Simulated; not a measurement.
# C₂₅O: single-point calculation (part 1 of 2)

The run: single-point calculation of C₂₅O (slab, 26 atoms in the cell). Method and program: DFT PBE+D3(BJ), scalar-relativistic, plane waves, PAW, PAW set soft_1, no spin polarisation.

The structure derives from an entry of the Crystallography Open Database. Figures and captions count atoms from 1; the log counts them from 0 in places.

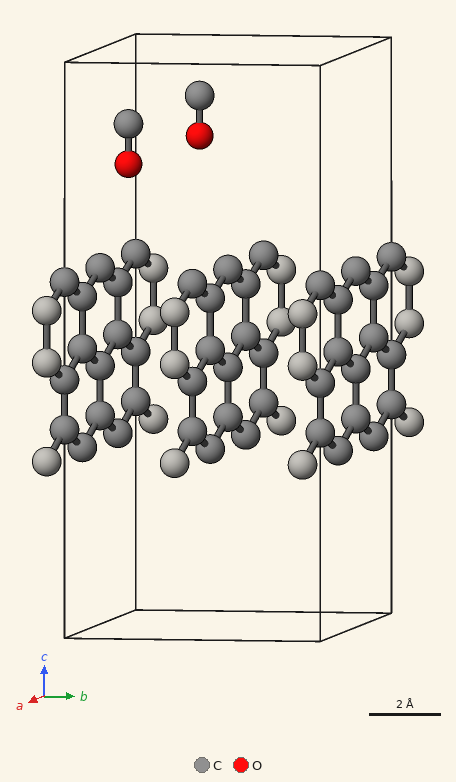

*The input geometry (ball-and-stick view of the cell of the calculation, with the vacuum cut short, seen slightly off an axis; neighbours outside the cell are drawn fainter).*

Near neighbours in the crystal (not all of them lie inside the picture): C has 2 C at 1.38 to 1.42 Å; C has 3 C at 1.38 to 1.49 Å; O has 1 C at 1.15 Å; C has 1 O at 1.15 Å.

### Input
```yaml
crystal:
  lattice:
    - [4.9311586502, 0.0, 0.0]
    - [-2.4655793251, 6.7895556517, 0.0]
    - [0.0, 0.0, 24.0859273492]
  atoms:
    - { symbol: C, position: [0.25, 0.0, 0.1660720778] }
    - { symbol: C, position: [0.25, 0.5, 0.1660720778] }
    - { symbol: C, position: [0.75, 0.0, 0.1660720778] }
    - { symbol: C, position: [0.75, 0.5, 0.1660720778] }
    - { symbol: C, position: [0.0, 0.0, 0.1955956979] }
    - { symbol: C, position: [0.0, 0.5, 0.1955956979] }
    - { symbol: C, position: [0.5, 0.0, 0.1955956979] }
    - { symbol: C, position: [0.5, 0.5, 0.1955956979] }
    - { symbol: C, position: [0.0, 0.0, 0.2546772037] }
    - { symbol: C, position: [0.0, 0.5, 0.2546772037] }
    - { symbol: C, position: [0.5, 0.0, 0.2546772037] }
    - { symbol: C, position: [0.5, 0.5, 0.2546772037] }
    - { symbol: C, position: [0.25, 0.0, 0.2834904297] }
    - { symbol: C, position: [0.25, 0.5, 0.2834904297] }
    - { symbol: C, position: [0.75, 0.0, 0.2834904297] }
    - { symbol: C, position: [0.75, 0.5, 0.2834904297] }
    - { symbol: C, position: [0.25, 0.0, 0.3453287427] }
    - { symbol: C, position: [0.25, 0.5, 0.3453287427] }
    - { symbol: C, position: [0.75, 0.0, 0.3453287427] }
    - { symbol: C, position: [0.75, 0.5, 0.3453287427] }
    - { symbol: C, position: [0.0, 0.0, 0.3710020054] }
    - { symbol: C, position: [0.0, 0.5, 0.3710020054] }
    - { symbol: C, position: [0.5, 0.0, 0.3710020054] }
    - { symbol: C, position: [0.5, 0.5, 0.3710020054] }
    - { symbol: O, position: [0.0, 0.25, 0.5121632715] }
    - { symbol: C, position: [0.0, 0.25, 0.5599089939] }
basis:
  ecutwfc: 420
kpoints:
  mp_grid: { grid: [6, 4, 1] }
hamiltonian:
  xc: pbe
  pseudopotentials: { kind: paw, paw: { folder: soft_1 } }
  dispersion: d3bj
scf:
  occupations: { method: gaussian, width: 0.05 }
output:
  forces: true
  eigenvalues: true
  write_density: true
  write_potential: true
  elf: true
  volumetric_format: npy
efield:
  axis: 3
  dipole_correction: true
  ramp_width: 0.04
```

Hardware: 2 threads of Arm Neoverse N1, 98 GiB of memory available, shared host.

Launched with:
```bash
dft run input.yaml --threads 2 --pin off --max-ram 6144MiB --backend cpu --events-out ev --progress --plain --runs-dir out
```

### Output
```
Engine: dft, aarch64-unknown-linux-gnu
Pseudopotentials: kind: paw
Pseudopotential: C, paw, valence charge 4, recommended cutoff 420 eV (normal), [file]
Pseudopotential: O, paw, valence charge 6, recommended cutoff 420 eV (normal), [file]
Functional definition: PBE
  parameter kappa = 0.804
  parameter beta = 0.06672455060314922
  exchange = pbe_x(kappa = kappa, mu = beta*pi^2/3)
  correlation = pbe_c(beta = beta)
Crystal: 26 atoms, lattice volume = 806.406 Å³
Basis set: ecut = 420 eV, 15739 PW (Γ), exchange–correlation on 72×100×324 points (8 copies of the dense FFT grid, shifted against one another)
Bands: 79, of which v1, the nominal top of the filled ones, is band 53 counted from 1 (52 counted from 0)
Symmetry: 2 space group operations
Space group: P2 (ITA 3), of the structure as read, at distance tolerance 9.3e-5 Å
k-points: 14 of 24
Non-local potential: C, projectors of the file, l = 0: 2, l = 1: 2, l = 2: 1
Non-local potential: O, projectors of the file, l = 0: 2, l = 1: 2, l = 2: 1
PAW form: soft (Blöchl's): semilocal exchange-correlation on the pseudo side does not see the compensation charge
PAW one-centre angular grid: C, 110 points (default); XC on 64 Gauss nodes
PAW one-centre angular grid: O, 110 points (default); XC on 64 Gauss nodes
Initial wavefunctions: pseudopotential atomic-orbital guess
Functional: x = pbe(κ = 0.804, μ = 0.2195149727645171), c = pbe(β = 0.06672455060314922)
SCF iter   1: F=—  HF=-6828.315627 eV  |F-HF|=—  |Δ(HF+E_count)|=         —  Δρ=6.69e-2  dr2=3.65e1  ethr=3.10e-3  p=-0.000 e·Å  D=-1.49e-7 V/Å  ΔV_dip=0.00 eV  dr2_dipole=2.23e0  V_vac-E_F(+/−)=8.68/8.68 eV  ⟨swp⟩=6.0  Hψ=4837  notcnv=0  defer=131
efield: sawtooth ramp at fractional position 0.8430 (placed from the atoms, in the widest stretch of the axis that holds none; the zero of the levels goes with the place), width 0.0400; the density the first Hamiltonian is built on has a dipole p = -0.000 e·Å; the dipole correction subtracts the counter field D = -1.49e-7 V/Å, which shifts the + side's vacuum level by +0.00 eV against the − side's; the planar-averaged density in the ramp window peaks in size at 2.0e-7 e/Å³
preconditioner: auto → LDOS  [metal: Δε(μ)=0.003 eV  Ē_g=13.780 eV  σ=0.050 eV  W_gap=0.03  n_scr=106 (ndim 8)  ℏωp=13.3 eV  f_vac=0.599  D(μ)=23.07/eV (n_scr^D=164)  β→1.0]
SCF iter   2: F=—  HF=-6818.217110 eV  |F-HF|=—  |Δ(HF+E_count)|=    1.01e1  Δρ=4.09e-2  dr2=1.40e1  ethr=3.10e-3  p=0.233 e·Å  D=5.24e-2 V/Å  ΔV_dip=-1.26 eV  dr2_dipole=4.34e-2  V_vac-E_F(+/−)=6.78/8.04 eV  ⟨swp⟩=3.0  Hψ=2929  notcnv=0  defer=262
SCF iter   3: F=—  HF=-6824.232555 eV  |F-HF|=—  |Δ(HF+E_count)|=    6.02e0  Δρ=6.53e-2  dr2=9.53e1  ethr=3.10e-3  p=-0.423 e·Å  D=-9.48e-2 V/Å  ΔV_dip=2.28 eV  dr2_dipole=3.20e1  V_vac-E_F(+/−)=9.98/7.70 eV  ⟨swp⟩=4.0  Hψ=3222  notcnv=0  defer=267  recentre
SCF iter   4: F=—  HF=-6816.741834 eV  |F-HF|=—  |Δ(HF+E_count)|=    7.49e0  Δρ=1.82e-2  dr2=4.56e0  ethr=3.10e-3  p=0.643 e·Å  D=1.44e-1 V/Å  ΔV_dip=-3.48 eV  dr2_dipole=1.04e0  V_vac-E_F(+/−)=4.35/7.82 eV  ⟨swp⟩=3.7  Hψ=2676  notcnv=0  defer=235
SCF iter   5: F=—  HF=-6816.155524 eV  |F-HF|=—  |Δ(HF+E_count)|=   5.86e-1  Δρ=6.65e-3  dr2=1.12e0  ethr=3.10e-3  p=0.447 e·Å  D=1.00e-1 V/Å  ΔV_dip=-2.42 eV  dr2_dipole=2.95e-1  V_vac-E_F(+/−)=5.29/7.71 eV  ⟨swp⟩=2.1  Hψ=1940  notcnv=0  defer=253
SCF iter   6: F=—  HF=-6816.043131 eV  |F-HF|=—  |Δ(HF+E_count)|=   1.12e-1  Δρ=2.82e-3  dr2=1.53e-1  ethr=1.06e-3  p=0.254 e·Å  D=5.71e-2 V/Å  ΔV_dip=-1.37 eV  dr2_dipole=3.00e-2  V_vac-E_F(+/−)=5.80/7.17 eV  ⟨swp⟩=2.0  Hψ=1366  notcnv=0  defer=256
SCF iter   7: F=—  HF=-6816.019343 eV  |F-HF|=—  |Δ(HF+E_count)|=   2.38e-2  Δρ=1.39e-3  dr2=3.06e-2  ethr=1.45e-4  p=0.180 e·Å  D=4.03e-2 V/Å  ΔV_dip=-0.97 eV  dr2_dipole=2.08e-3  V_vac-E_F(+/−)=6.04/7.01 eV  ⟨swp⟩=2.0  Hψ=1212  notcnv=0  defer=256
SCF iter   8: F=—  HF=-6816.011059 eV  |F-HF|=—  |Δ(HF+E_count)|=   8.28e-3  Δρ=7.70e-4  dr2=9.58e-3  ethr=2.89e-5  p=0.095 e·Å  D=2.12e-2 V/Å  ΔV_dip=-0.51 eV  dr2_dipole=2.36e-4  V_vac-E_F(+/−)=6.44/6.95 eV  ⟨swp⟩=2.0  Hψ=1912  notcnv=0  defer=256
SCF iter   9: F=—  HF=-6816.010276 eV  |F-HF|=—  |Δ(HF+E_count)|=   7.83e-4  Δρ=4.88e-4  dr2=5.06e-3  ethr=9.04e-6  p=0.066 e·Å  D=1.48e-2 V/Å  ΔV_dip=-0.36 eV  dr2_dipole=1.07e-3  V_vac-E_F(+/−)=6.57/6.93 eV  ⟨swp⟩=2.6  Hψ=1485  notcnv=0  defer=256
SCF iter  10: F=—  HF=-6816.010191 eV  |F-HF|=—  |Δ(HF+E_count)|=   8.43e-5  Δρ=2.00e-4  dr2=1.29e-3  ethr=4.78e-6  p=0.050 e·Å  D=1.13e-2 V/Å  ΔV_dip=-0.27 eV  dr2_dipole=6.18e-4  V_vac-E_F(+/−)=6.66/6.93 eV  ⟨swp⟩=2.1  Hψ=1338  notcnv=0  defer=256
SCF iter  11: F=—  HF=-6816.010027 eV  |F-HF|=—  |Δ(HF+E_count)|=   1.65e-4  Δρ=3.64e-4  dr2=1.34e-3  ethr=1.22e-6  p=0.071 e·Å  D=1.60e-2 V/Å  ΔV_dip=-0.39 eV  dr2_dipole=4.49e-5  V_vac-E_F(+/−)=6.56/6.94 eV  ⟨swp⟩=3.0  Hψ=1682  notcnv=0  defer=256
SCF iter  12: F=—  HF=-6816.009804 eV  |F-HF|=—  |Δ(HF+E_count)|=   2.23e-4  Δρ=9.23e-5  dr2=1.21e-4  ethr=1.22e-6  p=0.070 e·Å  D=1.57e-2 V/Å  ΔV_dip=-0.38 eV  dr2_dipole=1.16e-5  V_vac-E_F(+/−)=6.56/6.94 eV  ⟨swp⟩=2.0  Hψ=1767  notcnv=0  defer=256
SCF iter  13: F=—  HF=-6816.009795 eV  |F-HF|=—  |Δ(HF+E_count)|=   9.20e-6  Δρ=2.86e-5  dr2=1.51e-5  ethr=1.14e-7  p=0.070 e·Å  D=1.58e-2 V/Å  ΔV_dip=-0.38 eV  dr2_dipole=1.28e-6  V_vac-E_F(+/−)=6.56/6.94 eV  ⟨swp⟩=2.0  Hψ=1465  notcnv=0  defer=256
SCF iter  14: F=—  HF=-6816.010406 eV  |F-HF|=—  |Δ(HF+E_count)|=   6.11e-4  Δρ=1.04e-5  dr2=3.02e-6  ethr=1.42e-8  p=0.071 e·Å  D=1.59e-2 V/Å  ΔV_dip=-0.38 eV  dr2_dipole=3.39e-7  V_vac-E_F(+/−)=6.56/6.94 eV  ⟨swp⟩=2.0  Hψ=1209  notcnv=0  defer=256
SCF iter  15: F=—  HF=-6816.010407 eV  |F-HF|=—  |Δ(HF+E_count)|=   2.89e-7  Δρ=3.79e-6  dr2=1.69e-7  ethr=2.84e-9  p=0.071 e·Å  D=1.59e-2 V/Å  ΔV_dip=-0.38 eV  dr2_dipole=2.77e-11  V_vac-E_F(+/−)=6.56/6.94 eV  ⟨swp⟩=2.0  Hψ=1276  notcnv=0  defer=256
SCF iter  16: F=-6816.010407 eV  HF=-6816.010407 eV  |F-HF|=2.12e-8  |Δ(HF+E_count)|=   6.82e-8  Δρ=1.61e-6  dr2=3.92e-8  ethr=9.43e-11  p=0.071 e·Å  D=1.59e-2 V/Å  ΔV_dip=-0.38 eV  dr2_dipole=5.93e-9  V_vac-E_F(+/−)=6.56/6.94 eV  ⟨swp⟩=35.7  Hψ=12883  notcnv=0
SCF 1 converged in 16 iterations: F = -6816.010407 eV  dr2 = 3.92e-8
  greatest PAW one-centre occupation: 0.892 electrons in one spin orbital (limit 2), on the O atom at site 24 (counted from 0), in its partial waves of l = 0
```

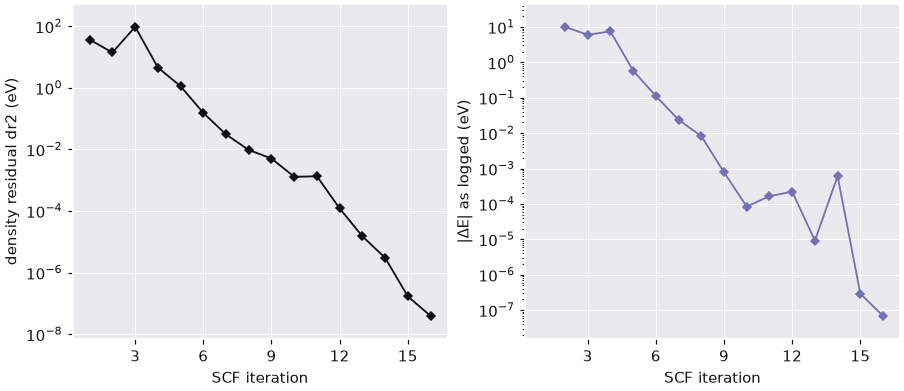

*Convergence of the self-consistent field: density residual dr2 and size of the energy change against the SCF iteration.*

The residual comes down, with one marked jump up, by a factor of about 7, at step 3.

```
WARN: The output density's exchange-correlation potential varies sharply where the density is thin. Do not read a vacuum level from v_tot or v_xc, or from such a field of the output density. On a cell that repeats whose density bears no net charge and no dipole along the vacuum's axis use v_es (v_loc + v_h of the components); under efield.dipole_correction with no amplitude use v_es + v_field, which holds any external_charges[].barrier, or the levels of the report's work_function block, which leave it out; under a non-zero efield.amplitude the vacuum is tilted and has no level; on a cell that repeats and bears such a dipole with no correction it is tilted too, and efield.dipole_correction with no amplitude gives each side of its ramp a level where efield: is served; in a cell that repeats whose density bears a net charge (total_charge, or a fill off its count) it is curved and has none; of a slab under crystal.periodic whose density bears no net charge use v_es, which has a level on each side, short of where the two are joined; of another it falls or rises all the way out and has none; of a slab beside external_charges read slab_vacuum_level instead, which it has where they leave it neutral. The grid or the basis barely resolves most such structure, and the values can differ between equally converged runs; as a rule a tighter scf.convergence.dr2_threshold does not remove it. Where the density itself ripples (under the LDA too) a higher basis.ecutwfc lessens it. The files hold the spikes' plane waves up to the density's cutoff. Files: v_tot_of_output_density and the like, and their columns of v_z.tsv (output.write_potential); v_xc_of_output_density and the like, and their columns of v_comp_z.tsv (output.write_potential_components). Measured: with its Gaussian average of σ = 0.25 Å subtracted twice, the exchange-correlation potential is over 0.1 eV at 2672 of the grid points where the equally averaged density (valence and model cores) is under 1e-3 e/Å³, and 1.46 eV at the most among them, at an averaged density of 6.8e-4 e/Å³. The input density's (outcome.potential() and, of a run that writes arrays, v_tot and v_xc) is over 0.1 eV, so measured, at 2680 points of its own thin density, 1.46 eV at the most. See output.write_potential in the manual, Limitations
SCF converged after 16 iterations
Free energy (F): -6816.010407 eV
Harris-Foulkes:  -6816.010407 eV  (|F-HF|=2.12e-8)
Internal energy: -6815.982069 eV  (E = F + TS)
E sigma→0 (E₀):  -6815.996238 eV
Entropy (-TS):   -0.028338 eV (-1.090 meV/atom)
Fermi energy:    -2.911822 eV
Dipole field:    D = 0.015959 V/Å  (p = 0.071119 e·Å, saw-weighted, corrected)
Work function:   Φ+ = 6.5554 eV   Φ− = 6.9397 eV
Levels:          The Fermi level and band energies are counted from a zero that moves with the ramp; work functions are not
```

Timing: the PBE+D3(BJ) single point behind this (26 atoms in its input) needed 2.3 min (wall time) on 2 threads of Arm Neoverse N1. The machine was shared with other jobs. The program was a development build.
